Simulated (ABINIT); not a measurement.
## Phonon calculation of Sb (part 1 of 2)

Sb (R-3m, 2 atoms in the cell), computed with Kohn-Sham DFT of a periodic cell, PBE, PseudoDojo NC SR PBE v0.4.1 standard, no spin polarisation (ABINIT 10.8.3).

The structure derives from an entry of the Crystallography Open Database.

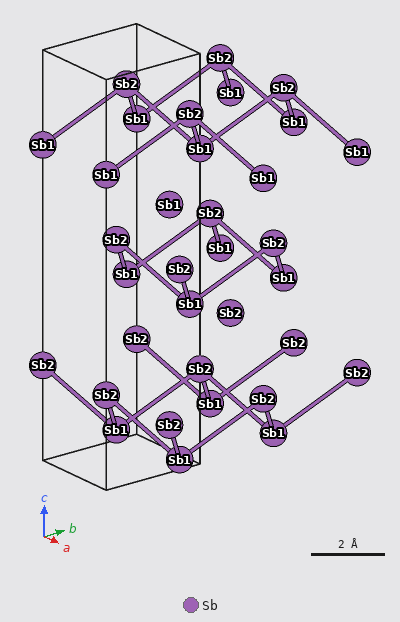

**Figure 1.** The structure as given in the input (ball-and-stick view of the cell 3 times as large as that of the calculation, set on its symmetry axes, repeated 2 × 2 × 1, seen slightly off an axis; atoms are numbered from 1 in the order of the input). An atom can appear more than once, as a periodic image.

## Input file
```
# Datasets
ndtset 2

# Pseudopotentials
pp_dirpath "./"
pseudos "Sb.upf"

# Structure
acell 3*1.0 Angstrom
rprim
     2.1896680100     1.2642054100     3.8725014400
    -2.1896680100     1.2642054100     3.8725014400
     0.0000000000    -2.5284108300     3.8725014400
ntypat 1
znucl 51
natom 2
typat 1 1
chkprim 0
chksymtnons 0
tolsym 1.0e-6
xred
   0.7684960600   0.7684960600   0.7684960600
   0.2315039400   0.2315039400   0.2315039400

# Plane-wave basis
ecut 40.0
ecutsm 0.5

# k points
ngkpt 6 6 6
nshiftk 1
shiftk 0.0 0.0 0.0

# Exchange and correlation
ixc 11

# Bands and occupations
nband 23
occopt 3
tsmear 0.05 eV

# SCF cycle
nstep 80

# Output
prteig 0
prtebands 0
prtwf 0
prtden 0
prtpot 0

# Dataset 1: ground state
kptopt1 1
tolvrs1 1.0e-15
prtwf1 1
tolwfr1 1.0e-14
nbdbuf1 4
nline1 6

# Dataset 2: response at q = 0 to atomic displacements
rfphon2 1
rfatpol2 1 2
rfdir2 1 1 1
getwfk2 1
kptopt2 2
nqpt2 1
qpt2 0.0 0.0 0.0
tolvrs2 1.0e-8
```

## File mrgddb.in
```
merged_DDB
Sb
2
runo_DS1_DDB
runo_DS2_DDB
```

## File anaddb.abi
```
ddb_filepath "merged_DDB"
output_file "anaddb.abo"
outdata_prefix "ana"
asr 1
chneut 0
dipdip 0
dieflag 0
enunit 0
eivec 1
nph1l 1
qph1l 0.0 0.0 0.0 1.0
```

Machine: 4 threads of Arm Neoverse V1, 24 GiB of memory available, shared host.

Launched with:
```bash
mpirun --bind-to none -np 4 abinit run.abi > log 2>&1
mrgddb < mrgddb.in > mrgddb.log 2>&1
anaddb anaddb.abi > anaddb.log 2>&1
```

## Log
```
.Version 10.8.3 of ABINIT
 DATASET    1 : space group R-3 m (#166); Bravais hR (rhombohedral)
================================================================================
 Values of the parameters that define the memory need for DATASET  1.
     intxc =       0    ionmov =       0      iscf =       7    lmnmax =       6
     lnmax =       6     mgfft =      50  mpssoang =       3    mqgrid =    3001
     natom =       2  nloc_mem =       1    nspden =       1   nspinor =       1
    nsppol =       1      nsym =      12    n1xccc =    2501    ntypat =       1
    occopt =       3   xclevel =       2
       mpw =        5271          nfft =      125000          nkpt =          32
================================================================================
================================================================================

 DATASET    2 : space group R-3 m (#166); Bravais hR (rhombohedral)
================================================================================
 Values of the parameters that define the memory need for DATASET  2 (RF).
     intxc =       0      iscf =       7    lmnmax =       6     lnmax =       6
     mgfft =      50  mpssoang =       3    mqgrid =    3001     natom =       2
  nloc_mem =       1    nspden =       1   nspinor =       1    nsppol =       1
      nsym =      12    n1xccc =    2501    ntypat =       1    occopt =       3
   xclevel =       2
      nfft =      125000          nkpt =         112
================================================================================
================================================================================

--------------------------------------------------------------------------------
------------- Echo of variables that govern the present computation ------------
--------------------------------------------------------------------------------
 -outvars: echo values of preprocessed input variables --------
            acell      1.8897261259E+00  1.8897261259E+00  1.8897261259E+00 Bohr
              amu      1.21753000E+02
          chkprim           0
      chksymtnons           0
             ecut      4.00000000E+01 Hartree
           ecutsm      5.00000000E-01 Hartree
           getwfk1          0
           getwfk2          1
                       outvar_i_n : Printing only first  50 k-points.
              ixc          11
           jdtset        1    2
                       outvar_i_n : Printing only first  50 k-points.
           kptopt1          1
           kptopt2          2
         kptrlatt        6    0    0      0    6    0      0    0    6
          kptrlen      4.96544741E+01
            natom           2
            nband1         23
            nband2         23
           nbdbuf1          4
           nbdbuf2          2
           ndtset           2
            ngfft          50      50      50
             nkpt1         32
             nkpt2        112
            nline1          6
            nline2          4
             nqpt1          0
             nqpt2          1
            nstep          80
             nsym          12
           ntypat           1
                       prtocc : prtvol=0, do not print more k-points.
           occopt           3
        optdriver1          0
        optdriver2          1
           prtden           0
        prtebands           0
           prteig           0
            prtwf1          1
            prtwf2          0
           rfphon1          0
           rfphon2          1
            rprim      2.1896680100E+00  1.2642054100E+00  3.8725014400E+00
                      -2.1896680100E+00  1.2642054100E+00  3.8725014400E+00
                       0.0000000000E+00 -2.5284108300E+00  3.8725014400E+00
          spgroup         166
           tolsym      1.00000000E-06
           tolvrs1     1.00000000E-15
           tolvrs2     1.00000000E-08
           tolwfr1     1.00000000E-14
           tolwfr2     0.00000000E+00
           tsmear      1.83746611E-03 Hartree
            typat      1  1
                       outvars : Printing only first  50 k-points.
           xangst     -1.0549533260E-16 -7.6849607444E-09  8.9280062970E+00
                      -2.0105706848E-17 -2.3150393535E-09  2.6894980230E+00
            xcart     -1.9935728618E-16 -1.4522471095E-08  1.6871486752E+01
                      -3.7994279510E-17 -4.3747903487E-09  5.0824146797E+00
             xred      7.6849606000E-01  7.6849606000E-01  7.6849606000E-01
                       2.3150394000E-01  2.3150394000E-01  2.3150394000E-01
            znucl       51.00000

================================================================================

 chkinp: Checking input parameters for consistency, jdtset=   1.

 chkinp: Checking input parameters for consistency, jdtset=   2.

================================================================================
== DATASET  1 ==================================================================

--- !DatasetInfo
iteration_state: {dtset: 1, }
dimensions: {natom: 2, nkpt: 32, mband: 23, nsppol: 1, nspinor: 1, nspden: 1, mpw: 5271, }
cutoff_energies: {ecut:  40.0, pawecutdg:  -1.0, }
electrons: {nelect:   3.00000000E+01, charge:   0.00000000E+00, occopt:   3.00000000E+00, tsmear:   1.83746611E-03, }
meta: {optdriver: 0, ionmov: 0, optcell: 0, iscf: 7, paral_kgb: 0, }
...

 Exchange-correlation functional for the present dataset will be:
  GGA: Perdew-Burke-Ernzerhof functional - ixc=11
  J.P.Perdew, K.Burke, M.Ernzerhof, PRL 77, 3865 (1996)

 Real(R)+Recip(G) space primitive vectors, cartesian coordinates (Bohr,Bohr^-1):
 R(1)=  4.1378728  2.3890020  7.3179671  G(1)=  0.1208350  0.0697641  0.0455500
 R(2)= -4.1378728  2.3890020  7.3179671  G(2)= -0.1208350  0.0697641  0.0455500
 R(3)=  0.0000000 -4.7780040  7.3179671  G(3)=  0.0000000 -0.1395283  0.0455500
 Unit cell volume ucvol=  4.3404560E+02 bohr^3
 Angles (23,13,12)=  5.65180338E+01  5.65180338E+01  5.65180338E+01 degrees

 getcut: wavevector=  0.0000  0.0000  0.0000  ngfft=  50  50  50
         ecut(hartree)=     40.000   => boxcut(ratio)=   2.00961

--- Pseudopotential description ------------------------------------------------
- pspini: atom type   1  psp file is ./Sb.upf
  51.00000  15.00000  171031                  znucl, zion, pspdat
12 -101130 2 -1 1434                          pspcod,pspxc,lmax,lloc,mmax
     nproj     2     2     2

   1.59935275E+03                                ecore*ucvol(ha*bohr**3)
--------------------------------------------------------------------------------

================================================================================

--- !BeginCycle
iteration_state: {dtset: 1, }
solver: {iscf: 7, nstep: 80, nline: 6, wfoptalg: 0, }
tolerances: {tolwfr: 1.00E-14, tolvrs: 1.00E-15, }
...

     iter   Etot(hartree)      deltaE(h)  residm     vres2
 ETOT  1  -181.87427813237    -1.819E+02 6.119E-02 1.974E+00
 ETOT  2  -181.91014867988    -3.587E-02 3.295E-05 4.381E-01
 ETOT  3  -181.91018822731    -3.955E-05 1.199E-06 5.778E-02
 ETOT  4  -181.91019554490    -7.318E-06 1.730E-07 4.196E-03
 ETOT  5  -181.91019581494    -2.700E-07 1.509E-08 3.526E-04
 ETOT  6  -181.91019583010    -1.516E-08 3.383E-09 5.437E-06
 ETOT  7  -181.91019583044    -3.317E-10 2.980E-10 5.034E-07
 ETOT  8  -181.91019583047    -3.612E-11 1.110E-11 6.051E-08
 ETOT  9  -181.91019583048    -6.878E-12 2.422E-12 8.477E-10
 ETOT 10  -181.91019583047     5.002E-12 3.013E-13 1.023E-11
 ETOT 11  -181.91019583048    -4.746E-12 7.270E-14 1.630E-12
 ETOT 12  -181.91019583047     5.002E-12 9.930E-15 2.007E-13
 ETOT 13  -181.91019583048    -8.328E-12 9.901E-15 1.337E-15
 ETOT 14  -181.91019583048     3.666E-12 9.900E-15 1.752E-17

 At SCF step   14  max residual=  9.90E-15 < tolwfr=  1.00E-14 AND vres2   =  1.75E-17 < tolvrs=  1.00E-15 =>converged.

 Cartesian components of stress tensor (hartree/bohr^3)
  sigma(1 1)= -7.14725139E-08  sigma(3 2)=  7.30730021E-12
  sigma(2 2)= -7.14500038E-08  sigma(3 1)=  0.00000000E+00
  sigma(3 3)=  5.24939948E-08  sigma(2 1)=  0.00000000E+00

--- !ResultsGS
iteration_state: {dtset: 1, }
comment   : Summary of ground state results
lattice_vectors:
- [  4.1378728,   2.3890020,   7.3179671, ]
- [ -4.1378728,   2.3890020,   7.3179671, ]
- [  0.0000000,  -4.7780040,   7.3179671, ]
lattice_lengths: [   8.73968,    8.73968,    8.73968, ]
lattice_angles: [ 56.518,  56.518,  56.518, ] # degrees, (23, 13, 12)
lattice_volume:   4.3404560E+02
convergence: {deltae:  3.666E-12, res2:  1.752E-17, residm:  9.900E-15, diffor: null, }
etotal    :  -1.81910196E+02
entropy   :   0.00000000E+00
fermie    :   2.27404763E-01
cartesian_stress_tensor: # hartree/bohr^3
- [ -7.14725139E-08,   0.00000000E+00,   0.00000000E+00, ]
- [  0.00000000E+00,  -7.14500038E-08,   7.30730021E-12, ]
- [  0.00000000E+00,   7.30730021E-12,   5.24939948E-08, ]
pressure_GPa:   8.8683E-04
xred      :
- [  7.6850E-01,   7.6850E-01,   7.6850E-01, Sb]
- [  2.3150E-01,   2.3150E-01,   2.3150E-01, Sb]
cartesian_forces: # hartree/bohr
- [  2.37746581E-23,   3.91722526E-23,   6.30649546E-07, ]
- [ -2.37746581E-23,  -3.91722526E-23,  -6.30649546E-07, ]
force_length_stats: {min:   6.30649546E-07, max:   6.30649546E-07, mean:   6.30649546E-07, }
...

 Integrated electronic density in atomic spheres:
 ------------------------------------------------
 Atom  Sphere_radius  Integrated_density
    1        2.00000         11.19291434
    2        2.00000         11.19291434
================================================================================

 ----iterations are completed or convergence reached----

 Mean square residual over all n,k,spin=   36.882E-16; max=  98.995E-16
 reduced coordinates (array xred) for    2 atoms
       0.768496060000      0.768496060000      0.768496060000
       0.231503940000      0.231503940000      0.231503940000
 rms dE/dt=  4.6151E-06; max dE/dt=  4.6151E-06; dE/dt below (all hartree)
    1      -0.000004615073     -0.000004615073     -0.000004615073
    2       0.000004615073      0.000004615073      0.000004615073

 cartesian coordinates (angstrom) at end:
    1     -0.00000000000000    -0.00000000768496     8.92800629695298
    2     -0.00000000000000    -0.00000000231504     2.68949802304702

 cartesian forces (hartree/bohr) at end:
    1      0.00000000000000     0.00000000000000     0.00000063064955
    2     -0.00000000000000    -0.00000000000000    -0.00000063064955
 frms,max,avg= 3.6410569E-07 6.3064955E-07   0.000E+00  0.000E+00  0.000E+00 h/b
```
